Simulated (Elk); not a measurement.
# Bands of Cr3Te4 in the lowest magnetic state tried

Wanted: the exchange-split electronic structure of Cr3Te4.

Main program and level: Elk 11.2.3 (patched build); PBE with U = 3.50 eV on Cr d; all-electron APW+lo, Dirac cores, scalar-relativistic bands.

**1. Starting point**

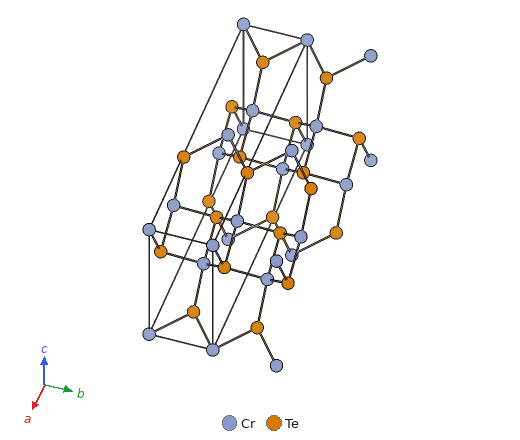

The cell as given, from a free direction (chromium light blue, tellurium orange). 1×2×1 cells are drawn. This picture shows the conventional cell, with its axes. Some periodic images of atoms are drawn too.

The cell comes from a database of computed structures and need not be the stable phase.

**2. The magnetic state**

Bands and densities of states are read from a converged potential, so the magnetic state comes first.

This is the lowest of the starts that converged (ferro +++).

Moments are seeded by fields in the spheres (the last three columns under atoms), set against the wanted direction and reduced each loop.

Input file elk.in:

```
tasks
  0
  33
  73

xctype
  20

rgkmax
  7.0

nempty
  8

swidth
  0.001837

reducebf
  0.6

epsengy
  1e-05

maxscl
  100

lmaxi
  3

lmaxo
  10

lmaxapw
  10

spinpol
  .true.

sppath
  './'

avec
  13.46599397268 -3.78189914223 0.00000000000
  13.46599397268 3.78189914223 0.00000000000
  -6.20939664445 0.00000000000 11.64585347918

atoms
  2
  'Cr.in'
  3
  0.0000000000 0.0000000000 0.0000000000   0.000000 0.000000 -0.300000
  0.7406675000 0.7406675000 0.7228504200   0.000000 0.000000 -0.300000
  0.2593325000 0.2593325000 0.2771495800   0.000000 0.000000 -0.300000
  'Te.in'
  4
  0.6333312700 0.6333312700 0.9733652000   0.000000 0.000000 0.000000
  0.3666687300 0.3666687300 0.0266348000   0.000000 0.000000 0.000000
  0.8773875200 0.8773875200 0.5478417500   0.000000 0.000000 0.000000
  0.1226124800 0.1226124800 0.4521582500   0.000000 0.000000 0.000000

ngridk
  6 6 6

dft+u
  1 1
  1 2 0.128623 0.000000

plot3d
  0 0 0
  1 0 0
  0 1 0
  0 0 1
  38 38 35
```

Run with:

```bash
OMP_NUM_THREADS=16 elk
```

Numbers of over 12 decimals in the logs are rounded to 6 here.

Log:

```text
Warning(init1): few empty states an atom for a second variation :    8.000000000
 they are its basis, with spin, DFT+U, afieldc (12 by default), in Hartree-Fock and RDMFT; 30 and more for pressures
Warning(gndstate): core states of species 2 leak from the muffin-tin :   0.4030225340E-03

--- INFO.OUT ---
┌─────────────────────────┐
│ Elk code version 11.2.3 │
└─────────────────────────┘

All units are atomic (Hartree, Bohr, etc.)

┌─────────────────────────────────────────────────┐
│ Ground-state run starting from atomic densities │
└─────────────────────────────────────────────────┘

Lattice vectors :
   13.46599397      -3.781899142       0.000000000
   13.46599397       3.781899142       0.000000000
  -6.209396644       0.000000000       11.64585348

Species : 1 (Cr)
 parameters loaded from : Cr.in
 name : chromium
 nuclear charge    :   -24.00000000
 electronic charge :    24.00000000
 atomic mass :    94783.09202
 muffin-tin radius :    2.400000000
 number of radial points in muffin-tin :    993
 inner part over the whole radius :   0.9857795597E-02
 number on inner part of muffin-tin    :    699
 approximate nuclear radius :   0.6987106690E-04
 number of mesh points to nuclear radius :    328
 atomic positions (lattice), magnetic fields (Cartesian) :
  1 :   0.00000000  0.00000000  0.00000000    0.00000000  0.00000000 -0.30000000
  2 :  -0.25933250 -0.25933250 -0.27714958    0.00000000  0.00000000 -0.30000000
  3 :   0.25933250  0.25933250  0.27714958    0.00000000  0.00000000 -0.30000000

Species : 2 (Te)
 parameters loaded from : Te.in
 name : tellurium
 nuclear charge    :   -52.00000000
 electronic charge :    52.00000000
 atomic mass :    232600.5708
 muffin-tin radius :    2.600000000
 number of radial points in muffin-tin :   1193
 inner part over the whole radius :   0.9992174838E-02
 number on inner part of muffin-tin    :    851
 approximate nuclear radius :   0.8944870508E-04
 number of mesh points to nuclear radius :    430
 atomic positions (lattice), magnetic fields (Cartesian) :
  1 :  -0.36666873 -0.36666873 -0.02663480    0.00000000  0.00000000  0.00000000
  2 :   0.36666873  0.36666873  0.02663480    0.00000000  0.00000000  0.00000000
  3 :  -0.12261248 -0.12261248 -0.45215825    0.00000000  0.00000000  0.00000000
  4 :   0.12261248  0.12261248  0.45215825    0.00000000  0.00000000  0.00000000

Total number of atoms per unit cell :    7
Total muffin-tin volume :    468.2062139
 ratio of muffin-tin to unit cell volume :   0.3947185142

Spin treatment :
 spin-polarised
 global magnetic field (Cartesian) :    0.000000000       0.000000000       0.000000000
 collinear magnetisation in z-direction

Number of Bravais lattice symmetries :    4
Number of crystal symmetries         :    4
Crystal has inversion symmetry
Real symmetric eigensolver will be used

k-point grid :      6     6     6
k-point offset :    0.000000000       0.000000000       0.000000000
k-point set is reduced with full crystal symmetry group
Total number of k-points :       68

Muffin-tin radius times maximum |G+k| :    7.000000000
 using average radius
Maximum |G+k| for APW functions       :    2.784090909
Maximum (1/2)|G+k|²                   :    3.875581095
Maximum |G| for potential and density :    12.00000000
Constant for pseudocharge density :    8
 order of it for each species :   15  15
 order of it for pair densities of each species (exact exchange by exxq0 0: 19) :    8  10
Radial integration step length :    1

G-vector grid sizes :     54    54    54
Number of G-vectors :    34627

Maximum angular momentum used for
 APW functions            :   10
 outer part of muffin-tin :   10
 inner part of muffin-tin :    3

Number of empty states         :     56
Total number of valence states :    220
Total number of core states    :    174

Third-order local-orbitals added for an l without core states : T
Total number of local-orbitals :    129

Exchange-correlation functional :     20     0     0
 Perdew-Burke-Ernzerhof, Phys. Rev. Lett. 77, 3865 (1996)
 gradient requirement :    1
 generalised gradient approximation (GGA)

DFT+U calculation
 fully localised limit (FLL)
 see Phys. Rev. B 52, R5467 (1995)
 species : 1 (Cr), l = 2, U =   0.12862300, J =   0.00000000

Smearing type :    3
 Fermi-Dirac
Smearing width :   0.1837000000E-02
Effective electronic temperature (K) :    580.0787206

Mixing type :    3
 Broyden mixing, J. Phys. A: Math. Gen. 17, L317 (1984)

Kohn-Sham potential initialised from atomic data

┌──────────────────────────────┐
│ Self-consistent loop started │
└──────────────────────────────┘

┌─────────────────┐
│ Loop number : 1 │
└─────────────────┘

Energies :
 Fermi                       :     0.158132
 sum of occupied eigenvalues :     -18377.770552777
 electron kinetic            :      31924.155845780
 core electron kinetic       :      30970.380736876
 Coulomb                     :     -61416.182361225
 Coulomb potential           :     -49191.763625871
 nuclear-nuclear             :     -3037.7529003741
 electron-nuclear            :     -67626.849318552
 Hartree                     :      9248.4198577010
 Madelung                    :     -36820.300548290
 xc potential                :     -1109.8651604266
 xc effective B-field        :    -0.331257
 external B-field            :      0.000000
 exchange                    :     -834.95005403114
 correlation                 :     -14.479746990456
 DFT+U                       :     0.339182
 electron entropic           :    -0.19430413314255E-02
 total energy                :     -30341.119077626
 (external B-field energy excluded from total)

Density of states at Fermi energy :    174.2216574
 (states/Hartree/unit cell)

Estimated indirect band gap :   0.2945854979E-04
 from k-point 54 to k-point 8
Estimated direct band gap   :   0.2179160628E-02
 at k-point 66

Charges :
 core                        :    174.0000000
 valence                     :    106.0000000
 interstitial                :    13.60846260
 muffin-tins (core leakage)
  species : 1 (Cr)
   atom 1                    :    21.71356655     ( -0.2234878345E-06)
   atom 2                    :    21.86764760     ( -0.2234876675E-06)
   atom 3                    :    21.86764760     ( -0.2234876675E-06)
  species : 2 (Te)
   atom 1                    :    50.20902399     (  0.4098803476E-03)
   atom 2                    :    50.20902399     (  0.4098803476E-03)
   atom 3                    :    50.26231383     (  0.4095541325E-03)
   atom 4                    :    50.26231383     (  0.4095541325E-03)
 total in muffin-tins        :    266.3915374
 total calculated charge     :    279.9983560
 total charge                :    280.0000000
 error                       :   0.1643986567E-02

Moments :
 interstitial                :   0.9553725408
 muffin-tins
  species : 1 (Cr)
   atom 1                    :    2.282546645
   atom 2                    :    2.356274648
   atom 3                    :    2.356274648
  species : 2 (Te)
   atom 1                    :  -0.1621043624E-01
   atom 2                    :  -0.1621043624E-01
   atom 3                    :  -0.2461696890E-01
   atom 4                    :  -0.2461696890E-01
 total in muffin-tins        :    6.913441132
 total moment                :    7.868813672

[... earlier loops left out ...]

┌──────────────────┐
│ Loop number : 41 │
└──────────────────┘

Energies :
 Fermi                       :     0.225568
 sum of occupied eigenvalues :     -18349.483588395
 electron kinetic            :      31940.363564577
 core electron kinetic       :      30968.509942222
 Coulomb                     :     -61429.561404525
 Coulomb potential           :     -49179.610361059
 nuclear-nuclear             :     -3037.7529003741
 electron-nuclear            :     -67666.111194038
 Hartree                     :      9274.3026898876
 Madelung                    :     -36839.756223995
 xc potential                :     -1109.4903834133
 xc effective B-field        :    -0.746409
 external B-field            :      0.000000
 exchange                    :     -837.01647840002
 correlation                 :     -14.452762097255
 DFT+U                       :     0.580892
 electron entropic           :    -0.69947845710861E-03
 total energy                :     -30340.086887949
 (external B-field energy excluded from total)

Density of states at Fermi energy :    64.12697305
 (states/Hartree/unit cell)

Estimated indirect band gap :   0.3140362946E-03
 from k-point 34 to k-point 22
Estimated direct band gap   :   0.5762045490E-03
 at k-point 34

Charges :
 core                        :    174.0000000
 valence                     :    106.0000000
 interstitial                :    12.13956247
 muffin-tins (core leakage)
  species : 1 (Cr)
   atom 1                    :    22.55078387     ( -0.2234887670E-06)
   atom 2                    :    22.56549643     ( -0.2234884509E-06)
   atom 3                    :    22.56549643     ( -0.2234884509E-06)
  species : 2 (Te)
   atom 1                    :    50.04306708     (  0.4025521413E-03)
   atom 2                    :    50.04306708     (  0.4025521413E-03)
   atom 3                    :    50.04626332     (  0.4030225340E-03)
   atom 4                    :    50.04626332     (  0.4030225340E-03)
 total in muffin-tins        :    267.8604375
 total calculated charge     :    279.9983850
 total charge                :    280.0000000
 error                       :   0.1615034684E-02

Moments :
 interstitial                :   0.5137794092
 muffin-tins
  species : 1 (Cr)
   atom 1                    :    3.674664362
   atom 2                    :    3.527634273
   atom 3                    :    3.527634273
  species : 2 (Te)
   atom 1                    :  -0.2783039116
   atom 2                    :  -0.2783039116
   atom 3                    :  -0.3263794348
   atom 4                    :  -0.3263794348
 total in muffin-tins        :    9.520566216
 total moment                :    10.03434563

┌──────────────────────────────┐
│ Self-consistent loop stopped │
└──────────────────────────────┘

Warning : core states of species 2 leak from the muffin-tin :   0.4030225340E-03

Wrote STATE.OUT
```

The job ended after 70 min (16 threads of Arm Neoverse N1, shared host; peak memory 3.6 GiB).

Spin moment in the muffin-tin sphere by atom:

| atom | spin moment in the muffin-tin sphere (μB) |
| --- | --- |
| Cr1 | 3.67 |
| Cr2 | 3.53 |
| Cr3 | 3.53 |
| Te4 | -0.28 |
| Te5 | -0.28 |
| Te6 | -0.33 |
| Te7 | -0.33 |

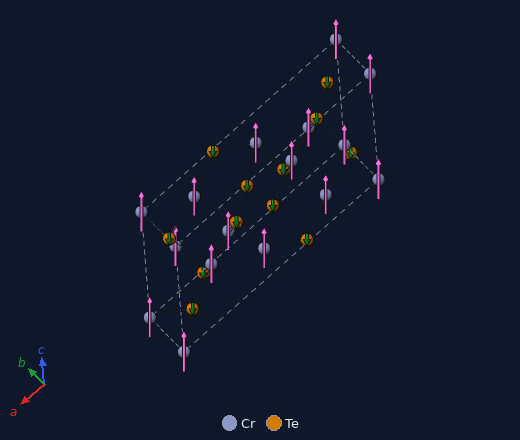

Spin moment in the muffin-tin sphere as arrows, the longest 3.67 μB. Up and down stand for the sign. Arrows give size and sign along the axis of quantisation, drawn up and down the page. Each arrow also spans its atom, so small moments look longer than they are. The two directions have two colours. Some periodic images of atoms are drawn too.

Read from the output:

```
density of states at the Fermi level : 2.357 states/eV/cell
moment between the spheres           : 0.5138 μB
magnetization                        : 10.03 μB
final state                          : ferromagnetic
```

**3. Bands and density of states**

The potential is kept. Point names follow a standard table for this cell's lattice and can differ from other conventions. The density of states is interpolated from the levels on the mesh (so its value at the Fermi level can differ from the smeared one of the ground-state run), and the bands are solved anew along a path of special points.

elk.in, as its differences from that of step 2:

```diff
@@ -1,5 +1,5 @@
 tasks
-  0
-  33
-  73
+  10
+  20
+  15
 
@@ -50,5 +50,5 @@
   3
-  0.0000000000 0.0000000000 0.0000000000   0.000000 0.000000 -0.300000
-  0.7406675000 0.7406675000 0.7228504200   0.000000 0.000000 -0.300000
-  0.2593325000 0.2593325000 0.2771495800   0.000000 0.000000 -0.300000
+  0.0000000000 0.0000000000 0.0000000000   0.000000 0.000000 -0.000300
+  0.7406675000 0.7406675000 0.7228504200   0.000000 0.000000 -0.000300
+  0.2593325000 0.2593325000 0.2771495800   0.000000 0.000000 -0.000300
   'Te.in'
@@ -67,7 +67,14 @@
 
-plot3d
-  0 0 0
-  1 0 0
-  0 1 0
-  0 0 1
-  38 38 35
+wplot
+  300 60 1
+  -0.35000 0.25000
+
+plot1d
+  7 84
+  0.00000000 0.00000000 0.00000000
+  -0.27532474 0.27532474 0.00000000
+  -0.72467526 -0.27532474 0.00000000
+  -0.50000000 -0.50000000 0.00000000
+  0.00000000 0.00000000 0.00000000
+  -0.50000000 -0.50000000 0.50000000
+  -0.74898936 -0.25101064 0.50000000
```

Run with:

```bash
OMP_NUM_THREADS=16 elk
```

Log:

```text
┌─────────────────────────────────┐
│ Elk code version 11.2.3 started │
└─────────────────────────────────┘

Info(readinput): the functional depends on the density's gradient
 muffin-tin radial points multiplied by    2.00000
 (not where nrmtscf is given)

┌───────────────────┐
│ Current task : 10 │
└───────────────────┘

Info(writedos):
 Total density of states written to TDOS.OUT

 Partial density of states written to PDOS_Sss_Aaaaa.OUT
 for all species and atoms

 Spin-quantisation axis :    0.000000000       0.000000000       1.000000000

 Eigenvalues of a random matrix symmetrised with the site
 symmetries in the Yₗₘ basis written to ELMIREP.OUT for all
 species and atoms. Degenerate eigenvalues correspond to
 irreducible representations of each site symmetry group

 Interstitial density of states written to IDOS.OUT

 Fermi energy is at zero in plots

 DOS units are states/Hartree/unit cell

┌───────────────────┐
│ Current task : 20 │
└───────────────────┘

Info(bandstr):
 Band structure plot written to BAND.OUT

 Fermi energy is at zero in plot

 Vertex location lines written to BANDLINES.OUT

┌───────────────────┐
│ Current task : 15 │
└───────────────────┘

Warning(init1): few empty states an atom for a second variation :    8.000000000
 they are its basis, with spin, DFT+U, afieldc (12 by default), in Hartree-Fock and RDMFT; 30 and more for pressures

Info(writelsj):
 muffin-tin L, S and J expectation values written to LSJ.OUT

┌──────────────────┐
│ Elk code stopped │
└──────────────────┘
```

The job ended after 4.5 min (16 threads; peak memory 6.2 GiB; 42 min of CPU time).

Electronic bands along the path, in eV, zero at the Fermi level; # counts the bands kept:

```csv
point,#20,#21,#22,#23,#24,#44,#45,#46
Γ,-0.13,0.12,0.15,0.44,0.97,-0.16,-0.11,0.29
C,-1.46,-1.46,-0.73,-0.04,0.40,-2.13,-1.51,-1.41
C2,-1.46,-1.46,-0.73,-0.04,0.40,-2.13,-1.51,-1.41
Y2,-1.64,-1.19,0.51,0.89,1.17,-1.40,-0.79,-0.67
Γ,-0.13,0.12,0.15,0.44,0.97,-0.16,-0.11,0.29
M2,-0.74,-0.21,-0.08,0.16,0.53,-1.26,-0.71,-0.52
D,-1.63,-1.29,-0.39,0.05,0.84,-1.83,-1.46,-1.41
```

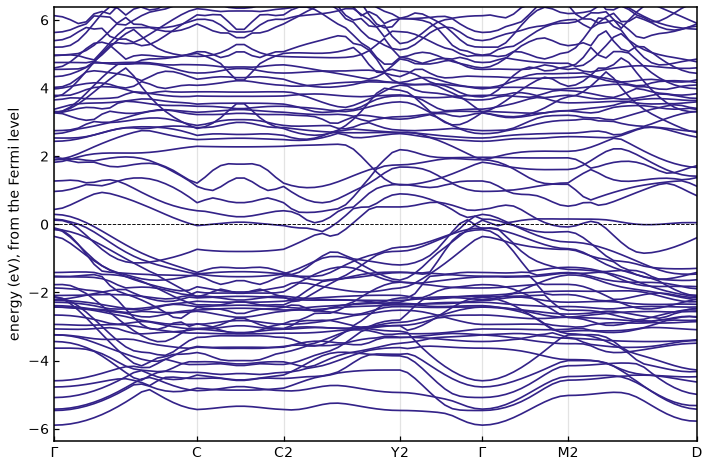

Electronic bands along the path.

The density of states has structure finer than the step of the table below, so its rows give means over 1 eV, whole bins alone (the curve runs from -9.52 to 6.75 eV). Peaks (eV: height): up -3.1: 8.07, -2.7: 8.27, -2.4: 10.8, -2.3: 10.9; down 2.6: 6.19, 3.4: 7.49, 3.8: 8.06, 4.1: 6.22; Cr1 d up -2.2: 2.74, 0.1: 0.733; Cr1 d down 2.6: 1.39, 3.8: 1.56, 4.6: 1.88; Te4 p up -5.3: 0.332, -3.4: 0.385, -3.1: 0.421, 1.7: 0.265.

Density of states against energy, zero at the Fermi level; means over each step; values in states/eV/cell:

| energy (eV) | up | down | Cr1 d up | Cr1 d down | Te4 p up | Te4 p down |
| --- | --- | --- | --- | --- | --- | --- |
| -7 | 0 | 0 | 0 | 0 | 0 | 0 |
| -6 | 0.108 | 0 | 0.00288 | 0 | 0.0122 | 0 |
| -5 | 2.31 | 1.35 | 0.103 | 0.00810 | 0.210 | 0.176 |
| -4 | 3.14 | 2.14 | 0.324 | 0.0211 | 0.190 | 0.209 |
| -3 | 6.87 | 2.30 | 1.15 | 0.0297 | 0.313 | 0.247 |
| -2 | 6.26 | 3.92 | 1.57 | 0.115 | 0.155 | 0.508 |
| -1 | 2.51 | 2.15 | 0.497 | 0.0490 | 0.159 | 0.235 |
| 0 | 1.82 | 0.135 | 0.404 | 0.00337 | 0.0971 | 0.0175 |
| 1 | 2.81 | 0.0187 | 0.280 | 0.00285 | 0.189 | 9.1e-5 |
| 2 | 1.17 | 1.89 | 0.142 | 0.291 | 0.116 | 0.0124 |
| 3 | 0.405 | 5.96 | 0.00712 | 1.08 | 0.0122 | 0.0357 |
| 4 | 1.49 | 5.99 | 0.0308 | 1.40 | 0.0475 | 0.0699 |
| 5 | 1.93 | 2.76 | 0.0318 | 0.662 | 0.0498 | 0.0653 |
| 6 | 2.98 | 2.24 | 0.0543 | 0.221 | 0.0686 | 0.0497 |

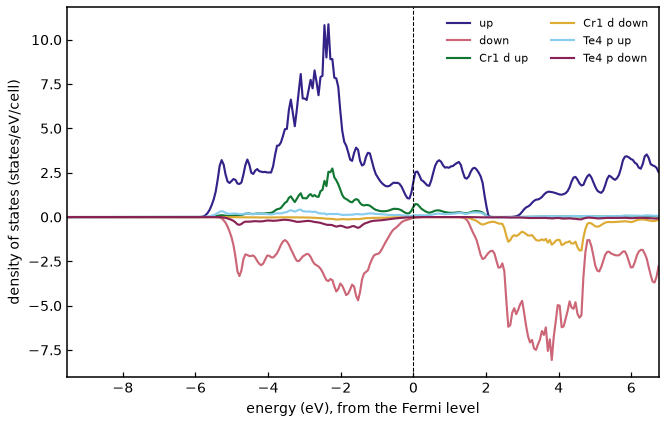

Density of states against energy. Down spins are drawn negative.

**4. Summary of results**

```json
{"state": "ferromagnetic", "largest moment": "3.67 μB"}
```

What this shows: Right at the Fermi level (the table gives means over its steps) the density of states is 2.0 states/eV a cell for spin up and 0.041 for spin down. Within the window shown, the centres of the Cr1 d states of the two spins lie 5.2 eV apart, a rough measure of the splitting of the spins, to which the U adds. The state is the lowest of the starts that converged; no opposed start was among them. These are Kohn–Sham levels without spin–orbit coupling.

[Logs and program files are shortened in this print: banners, set-up blocks, solver, clock and traceback lines can be left out without a mark of their own.]

[Logs are printed without paths, hosts, clocks, repeated set-up lines and the standing remarks that a program may print on its own settings, such as how far it seeks lower states.]

[Hosts, paths, dates, database ids (printed as entryN), source tags and the programs' standing remarks are cut or masked in the printed files.]

[Where a cell is said to come from a database of computed structures, the database is the Materials Project.]
